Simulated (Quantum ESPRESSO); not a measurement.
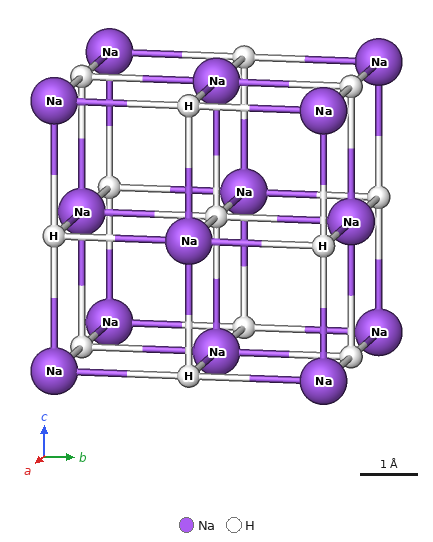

Fig. 1: The input geometry (ball-and-stick view of the cell 4 times as large as that of the calculation, set on its symmetry axes, seen slightly off an axis).

**Band-structure run, with input and output: NaH**

System: NaH (Fm-3m, 2 atoms in the cell).
Method: Kohn-Sham DFT of a periodic cell, PBEsol, GBRV 1.5 PBEsol, no spin polarisation (Quantum ESPRESSO 7.5).

The structure derives from an entry of the Crystallography Open Database.

Log:
```
This program is part of the open-source Quantum ESPRESSO suite
     for quantum simulation of materials; please cite
         "P. Giannozzi et al., J. Phys.:Condens. Matter 21 395502 (2009);
         "P. Giannozzi et al., J. Phys.:Condens. Matter 29 465901 (2017);
         "P. Giannozzi et al., J. Chem. Phys. 152 154105 (2020);
          URL
     in publications or presentations arising from this work. More details at

     Message from routine setup:
     using ibrav=0 with symmetry is DISCOURAGED, use correct ibrav instead

     K-points division:     npool     =       2
     Subspace diagonalization in iterative solution of the eigenvalue problem:
     a serial algorithm will be used

     G-vector sticks info
     --------------------
     sticks:   dense  smooth     PW     G-vecs:    dense   smooth      PW
     Sum        1045     517    163                22419     7943    1459

     Using Slab Decomposition

     bravais-lattice index     =            0
     lattice parameter (alat)  =       6.5208  a.u.
     unit-cell volume          =     196.0632 (a.u.)^3
     number of atoms/cell      =            2
     number of atomic types    =            2
     number of electrons       =        10.00
     number of Kohn-Sham states=           10
     kinetic-energy cutoff     =      45.0000  Ry
     charge density cutoff     =     360.0000  Ry
     scf convergence threshold =      4.0E-10
     mixing beta               =       0.5000
     number of iterations used =            8  plain     mixing
     Exchange-correlation= SLA  PW   PSX  PSC
                           (   1   4  10   8   0   0   0)

     celldm(1)=   6.520842  celldm(2)=   0.000000  celldm(3)=   0.000000
     celldm(4)=   0.000000  celldm(5)=   0.000000  celldm(6)=   0.000000

     crystal axes: (cart. coord. in units of alat)
               a(1) = (   0.000000   0.707107   0.707107 )
               a(2) = (   0.707107   0.000000   0.707107 )
               a(3) = (   0.707107   0.707107   0.000000 )

     reciprocal axes: (cart. coord. in units 2 pi/alat)
               b(1) = ( -0.707107  0.707107  0.707107 )
               b(2) = (  0.707107 -0.707107  0.707107 )
               b(3) = (  0.707107  0.707107 -0.707107 )

     PseudoPot. # 1 for Na read from file:
     na_pbesol_v1.5.uspp.F.UPF
     Pseudo is Ultrasoft, Zval =  9.0
     Generated by new atomic code, or converted to UPF format
     Using radial grid of  819 points,  5 beta functions with:
                l(1) =   0
                l(2) =   0
                l(3) =   1
                l(4) =   1
                l(5) =   2
     Q(r) pseudized with  8 coefficients,  rinner =    1.250   1.250   1.250
                                                       1.250   1.250

     PseudoPot. # 2 for H  read from file:
     h_pbesol_v1.4.uspp.F.UPF
     Pseudo is Ultrasoft, Zval =  1.0
     Generated by new atomic code, or converted to UPF format
     Using radial grid of  615 points,  2 beta functions with:
                l(1) =   0
                l(2) =   0
     Q(r) pseudized with  8 coefficients,  rinner =    0.700

     atomic species   valence    mass     pseudopotential
     Na                9.00    22.98980     Na( 1.00)
     H                 1.00     1.00800     H ( 1.00)

     48 Sym. Ops., with inversion, found

   Cartesian axes

     site n.     atom                  positions (alat units)
         1        Na     tau(   1) = (   0.0000000   0.0000000   0.0000000  )
         2        H      tau(   2) = (   0.7071068   0.7071068   0.7071068  )

     number of k points=    35  Fermi-Dirac smearing, width (Ry)=  0.0037
                       cart. coord. in units 2pi/alat
        k(    1) = (   0.0000000   0.0000000   0.0000000), wk =   0.0027435
        k(    2) = (   0.0785674   0.0785674  -0.0785674), wk =   0.0219479
        k(    3) = (   0.1571348   0.1571348  -0.1571348), wk =   0.0219479
        k(    4) = (   0.2357023   0.2357023  -0.2357023), wk =   0.0219479
        k(    5) = (   0.3142697   0.3142697  -0.3142697), wk =   0.0219479
        k(    6) = (   0.1571348   0.0000000  -0.0000000), wk =   0.0164609
        k(    7) = (   0.2357023   0.0785674  -0.0785674), wk =   0.0658436
        k(    8) = (   0.3142697   0.1571348  -0.1571348), wk =   0.0658436
        k(    9) = (   0.3928371   0.2357023  -0.2357023), wk =   0.0658436
        k(   10) = (  -0.2357023  -0.3928371   0.3928371), wk =   0.0658436
        k(   11) = (  -0.1571348  -0.3142697   0.3142697), wk =   0.0658436
        k(   12) = (  -0.0785674  -0.2357023   0.2357023), wk =   0.0658436
        k(   13) = (  -0.0000000  -0.1571348   0.1571348), wk =   0.0329218
        k(   14) = (   0.3142697   0.0000000  -0.0000000), wk =   0.0164609
        k(   15) = (   0.3928371   0.0785674  -0.0785674), wk =   0.0658436
        k(   16) = (   0.4714045   0.1571348  -0.1571348), wk =   0.0658436
        k(   17) = (  -0.1571348  -0.4714045   0.4714045), wk =   0.0658436
        k(   18) = (  -0.0785674  -0.3928371   0.3928371), wk =   0.0658436
        k(   19) = (  -0.0000000  -0.3142697   0.3142697), wk =   0.0329218
        k(   20) = (   0.4714045   0.0000000  -0.0000000), wk =   0.0164609
        k(   21) = (   0.5499719   0.0785674  -0.0785674), wk =   0.0658436
        k(   22) = (  -0.0785674  -0.5499719   0.5499719), wk =   0.0658436
        k(   23) = (  -0.0000000  -0.4714045   0.4714045), wk =   0.0329218
        k(   24) = (   0.6285394   0.0000000  -0.0000000), wk =   0.0164609
        k(   25) = (  -0.0000000  -0.6285394   0.6285394), wk =   0.0329218
        k(   26) = (   0.3142697   0.1571348  -0.0000000), wk =   0.0658436
        k(   27) = (   0.3928371   0.2357023  -0.0785674), wk =   0.1316872
        k(   28) = (  -0.2357023  -0.3928371   0.5499719), wk =   0.1316872
        k(   29) = (   0.4714045   0.1571348  -0.0000000), wk =   0.0658436
        k(   30) = (  -0.1571348  -0.4714045   0.6285394), wk =   0.1316872
        k(   31) = (  -0.0785674  -0.3928371   0.5499719), wk =   0.1316872
        k(   32) = (  -0.0000000  -0.3142697   0.4714045), wk =   0.0658436
        k(   33) = (  -0.0785674  -0.5499719   0.7071068), wk =   0.0658436
        k(   34) = (  -0.0000000  -0.4714045   0.6285394), wk =   0.0658436
        k(   35) = (  -0.0785674  -0.3928371   0.7071068), wk =   0.0658436

     Dense  grid:    22419 G-vectors     FFT dimensions: (  40,  40,  40)

     Smooth grid:     7943 G-vectors     FFT dimensions: (  27,  27,  27)

     Initial potential from superposition of free atoms

     starting charge       9.9936, renormalised to      10.0000
     Starting wfcs are    6 randomized atomic wfcs +    4 random wfcs

     Self-consistent Calculation

     iteration #  1     ecut=    45.00 Ry     beta= 0.50
     Davidson diagonalization with overlap
     ethr =  1.00E-02,  avg # of iterations =  6.4

     Threshold (ethr) on eigenvalues was too large:
     Diagonalizing with lowered threshold

     Davidson diagonalization with overlap
     ethr =  8.27E-04,  avg # of iterations =  1.1

     total energy              =     -96.33714207 Ry
     estimated scf accuracy    <       0.08246468 Ry

     iteration #  2     ecut=    45.00 Ry     beta= 0.50
     Davidson diagonalization with overlap
     ethr =  8.25E-04,  avg # of iterations =  1.3

     total energy              =     -96.34189130 Ry
     estimated scf accuracy    <       0.00503503 Ry

     iteration #  3     ecut=    45.00 Ry     beta= 0.50
     Davidson diagonalization with overlap
     ethr =  5.04E-05,  avg # of iterations =  2.6

     total energy              =     -96.34257031 Ry
     estimated scf accuracy    <       0.00011817 Ry

     iteration #  4     ecut=    45.00 Ry     beta= 0.50
     Davidson diagonalization with overlap
     ethr =  1.18E-06,  avg # of iterations =  4.2

     total energy              =     -96.34258889 Ry
     estimated scf accuracy    <       0.00001666 Ry

     iteration #  5     ecut=    45.00 Ry     beta= 0.50
     Davidson diagonalization with overlap
     ethr =  1.67E-07,  avg # of iterations =  2.0

     total energy              =     -96.34259029 Ry
     estimated scf accuracy    <       0.00000009 Ry

     iteration #  6     ecut=    45.00 Ry     beta= 0.50
     Davidson diagonalization with overlap
     ethr =  9.34E-10,  avg # of iterations =  2.0

     total energy              =     -96.34259035 Ry
     estimated scf accuracy    <       0.00000002 Ry

     iteration #  7     ecut=    45.00 Ry     beta= 0.50
     Davidson diagonalization with overlap
     ethr =  1.96E-10,  avg # of iterations =  2.0

     total energy              =     -96.34259037 Ry
     estimated scf accuracy    <          5.7E-10 Ry

     iteration #  8     ecut=    45.00 Ry     beta= 0.50
     Davidson diagonalization with overlap
     ethr =  5.69E-12,  avg # of iterations =  2.0

     End of self-consistent calculation

          k = 0.0000 0.0000 0.0000 (   965 PWs)   bands (ev):

   -49.5278 -21.5807 -21.5807 -21.5807  -3.1229  10.6725  15.6776  15.6776
    15.6776  16.6124

          k = 0.0786 0.0786-0.0786 (   974 PWs)   bands (ev):

   -49.5271 -21.5910 -21.5819 -21.5819  -2.9137   9.9879  13.3686  15.0109
    15.0109  17.4455

          k = 0.1571 0.1571-0.1571 (   989 PWs)   bands (ev):

   -49.5253 -21.6169 -21.5851 -21.5851  -2.3100   8.0624  11.8942  14.2900
    14.2900  17.6734

          k = 0.2357 0.2357-0.2357 (   996 PWs)   bands (ev):

   -49.5232 -21.6460 -21.5886 -21.5886  -1.4076   5.8638  11.2534  13.8127
    13.8127  16.9357

          k = 0.3143 0.3143-0.3143 (  1005 PWs)   bands (ev):

   -49.5219 -21.6648 -21.5910 -21.5910  -0.5327   4.2814  10.9931  13.5792
    13.5792  16.4752

          k = 0.1571 0.0000-0.0000 (   982 PWs)   bands (ev):

   -49.5268 -21.5908 -21.5842 -21.5842  -2.8452   9.8872  13.9214  13.9606
    13.9606  17.0729

          k = 0.2357 0.0786-0.0786 (   986 PWs)   bands (ev):

   -49.5254 -21.6098 -21.5880 -21.5867  -2.3760   8.6254  11.6647  13.2237
    14.9749  16.2768

          k = 0.3143 0.1571-0.1571 (   994 PWs)   bands (ev):

   -49.5235 -21.6365 -21.5918 -21.5908  -1.5726   6.6359  10.4912  12.8276
    14.9773  15.9464

          k = 0.3928 0.2357-0.2357 (  1001 PWs)   bands (ev):

   -49.5219 -21.6575 -21.5954 -21.5936  -0.6510   4.8580   9.9248  12.7809
    14.2402  16.1195

          k =-0.2357-0.3928 0.3928 (  1000 PWs)   bands (ev):

   -49.5214 -21.6633 -21.5983 -21.5927  -0.2815   4.2662   9.6862  13.0905
    13.8903  16.3576

          k =-0.1571-0.3143 0.3143 (  1000 PWs)   bands (ev):

   -49.5223 -21.6515 -21.5979 -21.5895  -0.9435   5.3840   9.7526  13.7572
    13.8724  16.9327

          k =-0.0786-0.2357 0.2357 (   987 PWs)   bands (ev):

   -49.5241 -21.6277 -21.5941 -21.5854  -1.8688   7.3314  10.2661  14.0592
    14.7582  16.9026

          k =-0.0000-0.1571 0.1571 (   989 PWs)   bands (ev):

   -49.5260 -21.6037 -21.5879 -21.5825  -2.5738   9.0881  11.6790  14.2675
    15.9647  16.3007

          k = 0.3143 0.0000-0.0000 (   990 PWs)   bands (ev):

   -49.5244 -21.6150 -21.5929 -21.5929  -2.0569   8.2212  12.1063  12.4176
    12.4176  15.4269

          k = 0.3928 0.0786-0.0786 (  1000 PWs)   bands (ev):

   -49.5229 -21.6325 -21.5983 -21.5974  -1.3993   7.0493  10.0732  11.9557
    13.2023  14.9661

          k = 0.4714 0.1571-0.1571 (  1005 PWs)   bands (ev):

   -49.5214 -21.6483 -21.6061 -21.5994  -0.5574   5.6635   8.6827  11.8523
    12.9859  16.5178

          k =-0.1571-0.4714 0.4714 (  1002 PWs)   bands (ev):

   -49.5207 -21.6539 -21.6138 -21.5980   0.0116   4.8443   7.9085  12.1147
    12.9630  17.7096

          k =-0.0786-0.3928 0.3928 (   999 PWs)   bands (ev):

   -49.5212 -21.6485 -21.6161 -21.5939  -0.3058   5.3823   7.6544  12.7473
    13.3557  18.0502

          k =-0.0000-0.3143 0.3143 (   995 PWs)   bands (ev):

   -49.5225 -21.6384 -21.6082 -21.5889  -1.1266   6.5695   8.2988  13.7266
    13.9154  18.1660

          k = 0.4714 0.0000-0.0000 (  1018 PWs)   bands (ev):

   -49.5218 -21.6406 -21.6029 -21.6029  -0.9165   6.4460  10.8727  11.4057
    11.4057  13.2839

          k = 0.5500 0.0786-0.0786 (  1001 PWs)   bands (ev):

   -49.5207 -21.6494 -21.6099 -21.6057  -0.2509   5.6693   8.9580  11.2078
    11.8137  13.9220

          k =-0.0786-0.5500 0.5500 (  1005 PWs)   bands (ev):

   -49.5201 -21.6484 -21.6227 -21.6044   0.2759   5.3839   7.1752  11.3690
    11.9173  16.2448

          k =-0.0000-0.4714 0.4714 (   991 PWs)   bands (ev):

   -49.5203 -21.6378 -21.6354 -21.5998   0.2355   5.9348   6.0882  11.8898
    12.4712  18.3855

          k = 0.6285 0.0000-0.0000 (   998 PWs)   bands (ev):

   -49.5200 -21.6562 -21.6094 -21.6094   0.1449   5.0916  10.2529  10.9074
    10.9074  12.0865

          k =-0.0000-0.6285 0.6285 (  1001 PWs)   bands (ev):

   -49.5198 -21.6554 -21.6149 -21.6089   0.3697   5.0020   8.5469  10.9612
    11.3081  13.5848

          k = 0.3143 0.1571-0.0000 (   992 PWs)   bands (ev):

   -49.5239 -21.6248 -21.5972 -21.5888  -1.8084   7.6286   9.9825  12.8408
    15.1311  15.6845

          k = 0.3928 0.2357-0.0786 (  1005 PWs)   bands (ev):

   -49.5222 -21.6429 -21.6051 -21.5928  -0.9747   6.1472   8.8187  12.1277
    15.0601  16.2371

          k =-0.2357-0.3928 0.5500 (   998 PWs)   bands (ev):

   -49.5211 -21.6550 -21.6087 -21.5963  -0.1992   4.8493   8.4338  11.6481
    14.8705  16.1699

          k = 0.4714 0.1571-0.0000 (  1011 PWs)   bands (ev):

   -49.5215 -21.6427 -21.6079 -21.6005  -0.7218   6.2576   8.8568  10.8999
    14.0287  14.6330

          k =-0.1571-0.4714 0.6285 (  1007 PWs)   bands (ev):

   -49.5205 -21.6474 -21.6177 -21.6036  -0.0081   5.5501   7.6080  10.2373
    14.3122  16.4257

          k =-0.0786-0.3928 0.5500 (  1003 PWs)   bands (ev):

   -49.5203 -21.6448 -21.6258 -21.6024   0.2385   5.4209   6.8920  10.3318
    14.6456  17.5797

          k =-0.0000-0.3143 0.4714 (  1005 PWs)   bands (ev):

   -49.5209 -21.6437 -21.6208 -21.5975  -0.2388   5.8677   7.1880  11.0380
    15.1845  17.5031

          k =-0.0786-0.5500 0.7071 (   998 PWs)   bands (ev):

   -49.5200 -21.6516 -21.6149 -21.6097   0.2417   5.2913   8.2960   9.6556
    13.4745  13.9690

          k =-0.0000-0.4714 0.6285 (  1000 PWs)   bands (ev):

   -49.5198 -21.6449 -21.6261 -21.6083   0.4445   5.5434   6.9064   9.5418
    14.0164  16.2892

          k =-0.0786-0.3928 0.7071 (  1005 PWs)   bands (ev):

   -49.5199 -21.6399 -21.6290 -21.6095   0.4120   5.8726   6.6367   8.9732
    16.1562  16.9539

     the Fermi energy is     1.6572 ev

!    total energy              =     -96.34259037 Ry
     estimated scf accuracy    <          2.4E-11 Ry
     smearing contrib. (-TS)   =      -0.00000000 Ry
     internal energy E=F+TS    =     -96.34259037 Ry

     The total energy is F=E-TS. E is the sum of the following terms:
     one-electron contribution =     -79.74334909 Ry
     hartree contribution      =      41.08630225 Ry
     xc contribution           =     -14.79032149 Ry
     ewald contribution        =     -42.89522205 Ry

     convergence has been achieved in   8 iterations

     Forces acting on atoms (cartesian axes, Ry/au):

     atom    1 type  1   force =     0.00000000    0.00000000   -0.00000000
     atom    2 type  2   force =    -0.00000000   -0.00000000   -0.00000000

     Total force =     0.000000     Total SCF correction =     0.000000

     Computing stress (Cartesian axis) and pressure

          total   stress  (Ry/bohr**3)                   (kbar)     P=      -11.63
  -0.00007907   0.00000000   0.00000000          -11.63        0.00        0.00
   0.00000000  -0.00007907   0.00000000            0.00      -11.63        0.00
   0.00000000   0.00000000  -0.00007907            0.00        0.00      -11.63

=------------------------------------------------------------------------------=
   JOB DONE.
=------------------------------------------------------------------------------=
```

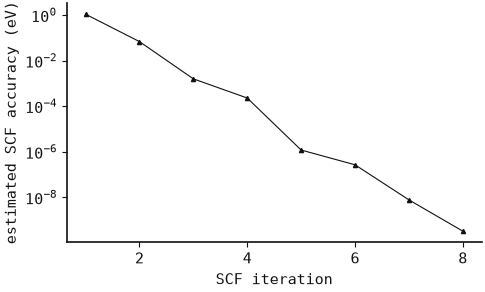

Fig. 2: Convergence of the self-consistent field: estimated SCF accuracy against the iteration. The field takes 8 iterations in all.

This output came from the following input.

The input:
```
&CONTROL
  calculation = 'scf'
  prefix = 'pwscf'
  outdir = './tmp'
  pseudo_dir = './pseudo'
  tprnfor = .true.
  tstress = .true.
  disk_io = 'low'
/
&SYSTEM
  ibrav = 0
  nat = 2
  ntyp = 2
  ecutwfc = 45
  ecutrho = 360
  nbnd = 10
  occupations = 'smearing'
  smearing = 'fd'
  degauss = 0.00367493
/
&ELECTRONS
  conv_thr = 4d-10
  electron_maxstep = 120
  mixing_beta = 0.5
/
ATOMIC_SPECIES
Na    22.9898 na_pbesol_v1.5.uspp.F.UPF
H      1.0080 h_pbesol_v1.4.uspp.F.UPF
CELL_PARAMETERS angstrom
   0.0000000000    2.4400000000    2.4400000000
   2.4400000000    0.0000000000    2.4400000000
   2.4400000000    2.4400000000    0.0000000000
ATOMIC_POSITIONS crystal
Na     0.0000000000    0.0000000000    0.0000000000
H      0.5000000000    0.5000000000    0.5000000000
K_POINTS automatic
9 9 9 0 0 0
```

File bands.in:
```
&CONTROL
  calculation = 'bands'
  prefix = 'pwscf'
  outdir = './tmp'
  pseudo_dir = './pseudo'
  disk_io = 'low'
  verbosity = 'high'
/
&SYSTEM
  ibrav = 0
  nat = 2
  ntyp = 2
  ecutwfc = 45
  ecutrho = 360
  nbnd = 10
  occupations = 'smearing'
  smearing = 'fd'
  degauss = 0.00367493
/
&ELECTRONS
  conv_thr = 1d-08
  electron_maxstep = 120
  mixing_beta = 0.5
  diago_full_acc = .true.
  startingwfc = 'random'
/
ATOMIC_SPECIES
Na    22.9898 na_pbesol_v1.5.uspp.F.UPF
H      1.0080 h_pbesol_v1.4.uspp.F.UPF
CELL_PARAMETERS angstrom
   0.0000000000    2.4400000000    2.4400000000
   2.4400000000    0.0000000000    2.4400000000
   2.4400000000    2.4400000000    0.0000000000
ATOMIC_POSITIONS crystal
Na     0.0000000000    0.0000000000    0.0000000000
H      0.5000000000    0.5000000000    0.5000000000
K_POINTS crystal
60
 0.0000000000  0.0000000000  0.0000000000 1
 0.0625000000  0.0000000000  0.0625000000 1
 0.1250000000  0.0000000000  0.1250000000 1
 0.1875000000  0.0000000000  0.1875000000 1
 0.2500000000  0.0000000000  0.2500000000 1
 0.3125000000  0.0000000000  0.3125000000 1
 0.3750000000  0.0000000000  0.3750000000 1
 0.4375000000  0.0000000000  0.4375000000 1
 0.5000000000  0.0000000000  0.5000000000 1
 0.5000000000  0.0625000000  0.5625000000 1
 0.5000000000  0.1250000000  0.6250000000 1
 0.5000000000  0.1875000000  0.6875000000 1
 0.5000000000  0.2500000000  0.7500000000 1
 0.4375000000  0.3125000000  0.7500000000 1
 0.3750000000  0.3750000000  0.7500000000 1
 0.3375000000  0.3375000000  0.6750000000 1
 0.3000000000  0.3000000000  0.6000000000 1
 0.2625000000  0.2625000000  0.5250000000 1
 0.2250000000  0.2250000000  0.4500000000 1
 0.1875000000  0.1875000000  0.3750000000 1
 0.1500000000  0.1500000000  0.3000000000 1
 0.1125000000  0.1125000000  0.2250000000 1
 0.0750000000  0.0750000000  0.1500000000 1
 0.0375000000  0.0375000000  0.0750000000 1
 0.0000000000  0.0000000000  0.0000000000 1
 0.0625000000  0.0625000000  0.0625000000 1
 0.1250000000  0.1250000000  0.1250000000 1
 0.1875000000  0.1875000000  0.1875000000 1
 0.2500000000  0.2500000000  0.2500000000 1
 0.3125000000  0.3125000000  0.3125000000 1
 0.3750000000  0.3750000000  0.3750000000 1
 0.4375000000  0.4375000000  0.4375000000 1
 0.5000000000  0.5000000000  0.5000000000 1
 0.5250000000  0.4500000000  0.5250000000 1
 0.5500000000  0.4000000000  0.5500000000 1
 0.5750000000  0.3500000000  0.5750000000 1
 0.6000000000  0.3000000000  0.6000000000 1
 0.6250000000  0.2500000000  0.6250000000 1
 0.5833333333  0.2500000000  0.6666666667 1
 0.5416666667  0.2500000000  0.7083333333 1
 0.5000000000  0.2500000000  0.7500000000 1
 0.5000000000  0.2857142857  0.7142857143 1
 0.5000000000  0.3214285714  0.6785714286 1
 0.5000000000  0.3571428571  0.6428571429 1
 0.5000000000  0.3928571429  0.6071428571 1
 0.5000000000  0.4285714286  0.5714285714 1
 0.5000000000  0.4642857143  0.5357142857 1
 0.5000000000  0.5000000000  0.5000000000 1
 0.4821428571  0.4821428571  0.5357142857 1
 0.4642857143  0.4642857143  0.5714285714 1
 0.4464285714  0.4464285714  0.6071428571 1
 0.4285714286  0.4285714286  0.6428571429 1
 0.4107142857  0.4107142857  0.6785714286 1
 0.3928571429  0.3928571429  0.7142857143 1
 0.3750000000  0.3750000000  0.7500000000 1
 0.6250000000  0.2500000000  0.6250000000 1
 0.5937500000  0.1875000000  0.5937500000 1
 0.5625000000  0.1250000000  0.5625000000 1
 0.5312500000  0.0625000000  0.5312500000 1
 0.5000000000  0.0000000000  0.5000000000 1
```

Launch command:
```bash
OMP_NUM_THREADS=1 mpirun -n 2 pw.x -nk 2 -in pw.in > pw.out
OMP_NUM_THREADS=1 mpirun -n 2 pw.x -nk 2 -in bands.in > bands.out
```

Results in brief:

- outcome: converged
- space group (tolerance 0.01 Å): Fm-3m (225)
- electrons treated: 10
- free energy: −1310.8077 eV
- Fermi energy of the self-consistent step: 1.657 eV
- gap on the k-point mesh: 3.82 eV
- gap on the band path: 3.52 eV
- pressure: −1.16 GPa
- largest force (length of the vector): under 0.001 eV/Å
- hardware: 2 threads of Arm Neoverse V1, 112 GiB of memory available, shared host
- wall time: 8.4 s (CPU time 16 s)
- peak memory: 0.18 GiB
